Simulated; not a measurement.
# AsGaH6O3: a short trajectory

Aim: follow AsGaH6O3 for 30 steps with a Nosé-Hoover thermostat (1000 K) and see how far bonds stretch and how energy moves between motion and potential.

The runs use an electronic-structure code, Gaussian basis; r2SCAN/6-31G*.

**1. Structure used throughout**

An earlier PBE0-D4 in a triple-zeta def2 set relaxation fixed the geometry.

SMILES `[OH][Ga-]([OH])([OH])[AsH3+]`, 11 atoms, charge 0, spin multiplicity 1.

Atoms are counted from 1 here; the program's logs count them from 0.

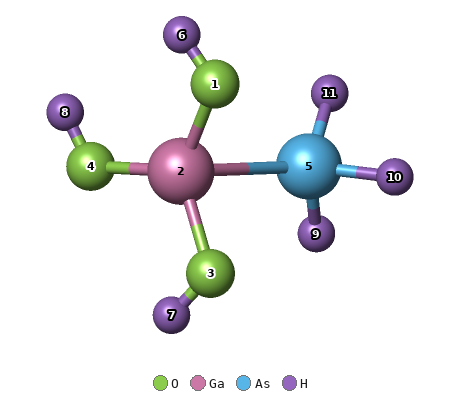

The geometry (oxygen green, gallium pink, arsenic blue, hydrogen purple); atoms are numbered from 1 in the order of the file.

**2. The run**

Input file in.yaml:

```yaml
crystal:
  periodic: [false, false, false]
  atoms:
    - {symbol: O, position_ang: [-1.998228, 0.243958, 0.774268]}
    - {symbol: Ga, position_ang: [-0.344921, -0.459136, 0.824035]}
    - {symbol: O, position_ang: [0.819135, 0.269627, 1.978282]}
    - {symbol: O, position_ang: [0.007730, -2.149026, 0.307993]}
    - {symbol: As, position_ang: [0.649664, 1.000005, -1.227225]}
    - {symbol: H, position_ang: [-2.664264, -0.354184, 0.432125]}
    - {symbol: H, position_ang: [1.487247, -0.361677, 2.253660]}
    - {symbol: H, position_ang: [-0.739831, -2.618157, -0.065187]}
    - {symbol: H, position_ang: [2.113576, 0.894940, -1.576027]}
    - {symbol: H, position_ang: [0.610444, 2.494694, -1.037618]}
    - {symbol: H, position_ang: [0.124847, 0.981854, -2.643607]}
basis:
  gaussian: {orbitals: "6-31G*"}
hamiltonian: {xc: {name: r2SCAN}}
md: {timestep: 0.5 fs, n_steps: 30, ensemble: nvt_nose_hoover, temperature: 1000, initial_velocities: maxwell_boltzmann, seed: 708}
```

On the command line:

```sh
$ dft run in.yaml --threads 4 --pin off --events-out ev --progress --plain --max-ram 11315MiB
```

Log:

```text
Functional definition: r2SCAN
  name "r2SCAN"
  cite "Furness, Kaplan, Ning, Perdew & Sun, J. Phys. Chem. Lett. 11, 8208 (2020) doi:10.1021/acs.jpclett.0c02405"
  cite "Furness, Kaplan, Ning, Perdew & Sun, J. Phys. Chem. Lett. 11, 9248 (2020) doi:10.1021/acs.jpclett.0c03077"
  parent r2scan
  parameter k0 = 0.174
  parameter k1 = 0.065
  parameter a1 = 4.9479
  exchange = r2scan_x(k0 = k0, k1 = k1, a1 = a1)
  correlation = r2scan_c
1448 factors; their error is unknown
mean field evaluation 1: about -119425.2648 eV, gradient 9.5e1 eV
mean field evaluation 2: about -119296.8489 eV, gradient 2.4e2 eV
mean field evaluation 4: about -119439.9026 eV, gradient 2.1e1 eV
mean field evaluation 8: about -119440.5952 eV, gradient 3.3e-1 eV
mean field evaluation 16: about -119440.5125 eV, gradient 6.1e-4 eV
mean field -119440.51249659 eV, -4389.3578745624 hartree, gradient 4.7e-5 eV, S^2 0.000000; 0 other end points of the search recorded, 0 dependent functions left out
the calculation of the forces begins
reference -119440.51251613 eV, -4389.3578752807 hartree; 47, 47 occupied and 80, 80 virtual orbitals, 1448 factors
md step     0: t =     0.00 fs  T =  1000.0 K  F+E_penalty+E_count = -119440.51249659 eV  E_kin = 1.163340 eV  conserved = -119439.34915660 eV  (31 SCF iters)
these checks for a lower state are left out or cut short: starts, cluster_reference, orbital_swaps, neighbouring_geometries, increment
1448 factors; their error is unknown
mean field -119440.49549709 eV, -4389.3572498424 hartree, gradient 7.9e-5 eV, S^2 0.000000; 0 other end points of the search recorded, 0 dependent functions left out
the calculation of the forces begins
reference -119440.49551663 eV, -4389.3572505605 hartree; 47, 47 occupied and 80, 80 virtual orbitals, 1448 factors
md step     1: t =     0.50 fs  T =   985.4 K  F+E_penalty+E_count = -119440.49549709 eV  E_kin = 1.146363 eV  conserved = -119439.34913444 eV  (28 SCF iters)
these checks for a lower state are left out or cut short: starts, cluster_reference, orbital_swaps, neighbouring_geometries, increment
1448 factors; their error is unknown
mean field -119440.44396522 eV, -4389.3553560813 hartree, gradient 7.8e-5 eV, S^2 0.000000; 0 other end points of the search recorded, 0 dependent functions left out
the calculation of the forces begins
reference -119440.44398475 eV, -4389.3553567989 hartree; 47, 47 occupied and 80, 80 virtual orbitals, 1448 factors
md step     2: t =     1.00 fs  T =   941.7 K  F+E_penalty+E_count = -119440.44396522 eV  E_kin = 1.095490 eV  conserved = -119439.34847630 eV  (28 SCF iters)
[... from here on, the SCF cycles and remarks between the steps are left out ...]
md step     3: t =     1.50 fs  T =   878.2 K  F+E_penalty+E_count = -119440.36901948 eV  E_kin = 1.021622 eV  conserved = -119439.34740248 eV  (28 SCF iters)
md step     4: t =     2.00 fs  T =   809.8 K  F+E_penalty+E_count = -119440.28826827 eV  E_kin = 0.942065 eV  conserved = -119439.34621865 eV  (28 SCF iters)
md step     5: t =     2.50 fs  T =   752.7 K  F+E_penalty+E_count = -119440.22084250 eV  E_kin = 0.875604 eV  conserved = -119439.34527145 eV  (28 SCF iters)
md step     6: t =     3.00 fs  T =   719.5 K  F+E_penalty+E_count = -119440.18187698 eV  E_kin = 0.837062 eV  conserved = -119439.34487547 eV  (27 SCF iters)
md step     7: t =     3.50 fs  T =   715.7 K  F+E_penalty+E_count = -119440.17768767 eV  E_kin = 0.832604 eV  conserved = -119439.34518194 eV  (28 SCF iters)
md step     8: t =     4.00 fs  T =   737.2 K  F+E_penalty+E_count = -119440.20354025 eV  E_kin = 0.857608 eV  conserved = -119439.34608107 eV  (28 SCF iters)
md step     9: t =     4.50 fs  T =   772.2 K  F+E_penalty+E_count = -119440.24536764 eV  E_kin = 0.898349 eV  conserved = -119439.34723154 eV  (28 SCF iters)
md step    10: t =     5.00 fs  T =   805.5 K  F+E_penalty+E_count = -119440.28500236 eV  E_kin = 0.937093 eV  conserved = -119439.34819929 eV  (29 SCF iters)
md step    11: t =     5.50 fs  T =   824.0 K  F+E_penalty+E_count = -119440.30688383 eV  E_kin = 0.958645 eV  conserved = -119439.34861866 eV  (28 SCF iters)
md step    12: t =     6.00 fs  T =   821.6 K  F+E_penalty+E_count = -119440.30368901 eV  E_kin = 0.955813 eV  conserved = -119439.34835422 eV  (28 SCF iters)
md step    13: t =     6.50 fs  T =   800.6 K  F+E_penalty+E_count = -119440.27838465 eV  E_kin = 0.931350 eV  conserved = -119439.34761796 eV  (29 SCF iters)
md step    14: t =     7.00 fs  T =   769.2 K  F+E_penalty+E_count = -119440.24102712 eV  E_kin = 0.894819 eV  conserved = -119439.34690331 eV  (28 SCF iters)
md step    15: t =     7.50 fs  T =   735.6 K  F+E_penalty+E_count = -119440.20153739 eV  E_kin = 0.855718 eV  conserved = -119439.34663122 eV  (28 SCF iters)
md step    16: t =     8.00 fs  T =   702.9 K  F+E_penalty+E_count = -119440.16362568 eV  E_kin = 0.817768 eV  conserved = -119439.34679329 eV  (30 SCF iters)
md step    17: t =     8.50 fs  T =   669.5 K  F+E_penalty+E_count = -119440.12483186 eV  E_kin = 0.778877 eV  conserved = -119439.34701888 eV  (29 SCF iters)
md step    18: t =     9.00 fs  T =   632.7 K  F+E_penalty+E_count = -119440.08177768 eV  E_kin = 0.736002 eV  conserved = -119439.34697511 eV  (31 SCF iters)
md step    19: t =     9.50 fs  T =   593.0 K  F+E_penalty+E_count = -119440.03509657 eV  E_kin = 0.689825 eV  conserved = -119439.34661203 eV  (30 SCF iters)
md step    20: t =    10.00 fs  T =   555.0 K  F+E_penalty+E_count = -119439.99032469 eV  E_kin = 0.645706 eV  conserved = -119439.34610338 eV  (30 SCF iters)
md step    21: t =    10.50 fs  T =   525.5 K  F+E_penalty+E_count = -119439.95540940 eV  E_kin = 0.611386 eV  conserved = -119439.34565914 eV  (34 SCF iters)
md step    22: t =    11.00 fs  T =   510.5 K  F+E_penalty+E_count = -119439.93747476 eV  E_kin = 0.593858 eV  conserved = -119439.34541165 eV  (31 SCF iters)
md step    23: t =    11.50 fs  T =   513.4 K  F+E_penalty+E_count = -119439.94064569 eV  E_kin = 0.597207 eV  conserved = -119439.34540433 eV  (32 SCF iters)
md step    24: t =    12.00 fs  T =   534.4 K  F+E_penalty+E_count = -119439.96521835 eV  E_kin = 0.621740 eV  conserved = -119439.34563505 eV  (31 SCF iters)
md step    25: t =    12.50 fs  T =   570.7 K  F+E_penalty+E_count = -119440.00762015 eV  E_kin = 0.663903 eV  conserved = -119439.34608995 eV  (32 SCF iters)
md step    26: t =    13.00 fs  T =   616.0 K  F+E_penalty+E_count = -119440.06067750 eV  E_kin = 0.716561 eV  conserved = -119439.34673631 eV  (32 SCF iters)
md step    27: t =    13.50 fs  T =   661.6 K  F+E_penalty+E_count = -119440.11426408 eV  E_kin = 0.769674 eV  conserved = -119439.34748941 eV  (29 SCF iters)
md step    28: t =    14.00 fs  T =   697.9 K  F+E_penalty+E_count = -119440.15682247 eV  E_kin = 0.811860 eV  conserved = -119439.34817396 eV  (28 SCF iters)
md step    29: t =    14.50 fs  T =   716.2 K  F+E_penalty+E_count = -119440.17818281 eV  E_kin = 0.833177 eV  conserved = -119439.34855385 eV  (28 SCF iters)
these checks for a lower state are left out or cut short: starts, cluster_reference, orbital_swaps, neighbouring_geometries, increment
1448 factors; their error is unknown
mean field -119440.17316000 eV, -4389.3454041728 hartree, gradient 8.1e-5 eV, S^2 0.000000; 0 other end points of the search recorded, 0 dependent functions left out
the calculation of the forces begins
reference -119440.17317952 eV, -4389.3454048903 hartree; 47, 47 occupied and 80, 80 virtual orbitals, 1448 factors
1448 factors; their error is unknown
mean field evaluation 224: about -119440.2183 eV, gradient 4.8e0 eV
mean field -119440.17316000 eV, -4389.3454041728 hartree, gradient 8.1e-5 eV, S^2 0.000000; 1 other end points of the search recorded, 0 dependent functions left out
the calculation of the forces begins
reference -119440.17317952 eV, -4389.3454048903 hartree; 47, 47 occupied and 80, 80 virtual orbitals, 1448 factors
md step    30: t =    15.00 fs  T =   712.3 K  F+E_penalty+E_count = -119440.17316000 eV  E_kin = 0.828607 eV  conserved = -119439.34845386 eV  (33 SCF iters)
Total energy: -119440.17317952 eV, -4389.3454048903 hartree
Atom 0 at    -1.981222     0.333384     0.775669 Å, force     0.256279    -1.308829    -0.081389 eV/Å
Atom 1 at    -0.306281    -0.501626     0.854887 Å, force    -1.525479    -0.259895    -0.996205 eV/Å
Atom 2 at     0.662641     0.372339     2.066482 Å, force     1.089839    -0.122314    -0.118496 eV/Å
Atom 3 at    -0.028210    -2.239917     0.167722 Å, force     0.823883     1.996513     0.453068 eV/Å
Atom 4 at     0.649901     1.012655    -1.244689 Å, force     0.169376    -0.386438     0.393369 eV/Å
Atom 5 at    -2.702114    -0.316913     0.592120 Å, force     0.660121     0.568615     0.094414 eV/Å
Atom 6 at     1.589330     0.220304     1.779908 Å, force    -0.268276     0.126554     0.522855 eV/Å
Atom 7 at    -0.867956    -2.642114     0.347043 Å, force    -1.057054    -0.821054     0.106158 eV/Å
Atom 8 at     2.046499     0.681579    -1.721996 Å, force     0.112699     0.010880    -0.060073 eV/Å
Atom 9 at     0.926674     2.491225    -1.046628 Å, force    -0.187724    -0.053077    -0.184703 eV/Å
Atom 10 at     0.033627     0.995184    -2.618823 Å, force    -0.073664     0.249045    -0.128998 eV/Å
Dipole moment:     0.165174     0.019837    -0.716326 e Å
```

Wall time 1.9 min (4 threads of Arm Neoverse V2, shared host).

**3. Frames and traces**

Every 2 steps, with energies from the start:

```csv
time (fs),T (K),potential (meV),conserved (meV),As5–H9 (Å)
0.0,1000,0.0,0.00,1.509
1.0,942,68.5,0.68,1.449
2.0,810,224.2,2.94,1.404
3.0,720,330.6,4.28,1.386
4.0,737,309.0,3.08,1.399
5.0,806,227.5,0.96,1.440
6.0,822,208.8,0.80,1.498
7.0,769,271.5,2.25,1.560
8.0,703,348.9,2.36,1.615
9.0,633,430.7,2.18,1.655
10.0,555,522.2,3.05,1.678
11.0,510,575.0,3.75,1.680
12.0,534,547.3,3.52,1.662
13.0,616,451.8,2.42,1.625
14.0,698,355.7,0.98,1.573
15.0,712,339.3,0.70,1.513
```

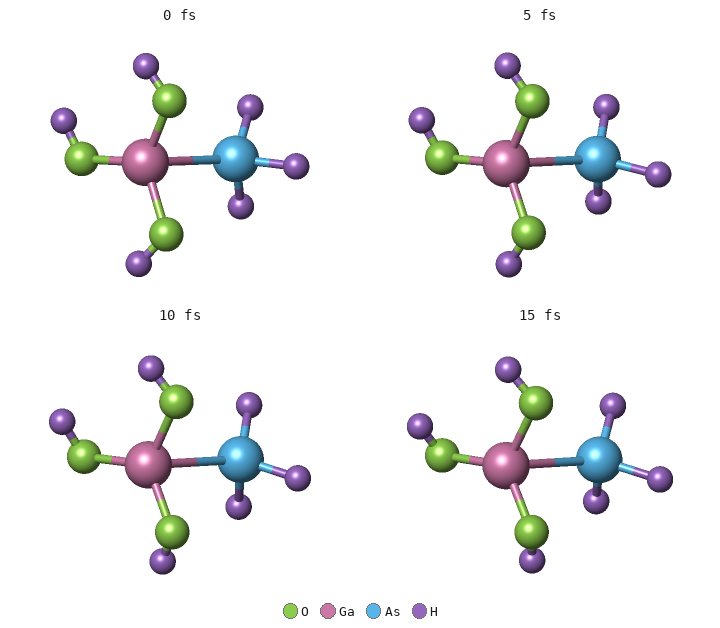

Four frames; sticks are those of the first frame.

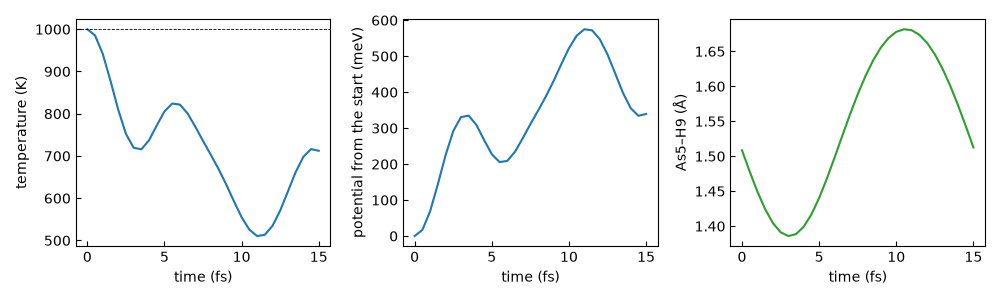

Temperature (the set value dashed), potential energy and the bond that swings most.

Positions (Å) and forces (eV/Å) at 15.0 fs:

```xyz
11

O    -1.981    0.333    0.776    0.256   -1.309   -0.081
Ga   -0.306   -0.502    0.855   -1.525   -0.260   -0.996
O     0.663    0.372    2.066    1.090   -0.122   -0.118
O    -0.028   -2.240    0.168    0.824    1.997    0.453
As    0.650    1.013   -1.245    0.169   -0.386    0.393
H    -2.702   -0.317    0.592    0.660    0.569    0.094
H     1.589    0.220    1.780   -0.268    0.127    0.523
H    -0.868   -2.642    0.347   -1.057   -0.821    0.106
H     2.046    0.682   -1.722    0.113    0.011   -0.060
H     0.927    2.491   -1.047   -0.188   -0.053   -0.185
H     0.034    0.995   -2.619   -0.074    0.249   -0.129
```

**4. What came out**

| quantity | value |
| --- | --- |
| length | 30 steps of 0.5 fs |
| temperature, first and last frame | 1000, 712 K |
| temperature, second half | mean 622 K, from 510 to 736 K |
| swing of the potential | 575 meV |
| largest change of the conserved energy | 4.28 meV |
| range of As5–H9 | 1.386 to 1.682 Å |

From 1000 K at the start the temperature swings between 510 and 1000 K: with 11 atoms it has no steady value yet; energy flows between kinetic and potential parts, and any thermostat adds or takes heat. The conserved energy moves by 4.28 meV, 0.7 % of the potential's swing, so the step is short enough for this stretch. As5–H9 swings most, by 0.30 Å; no bond breaks. A run of 15 fs gives no averages.
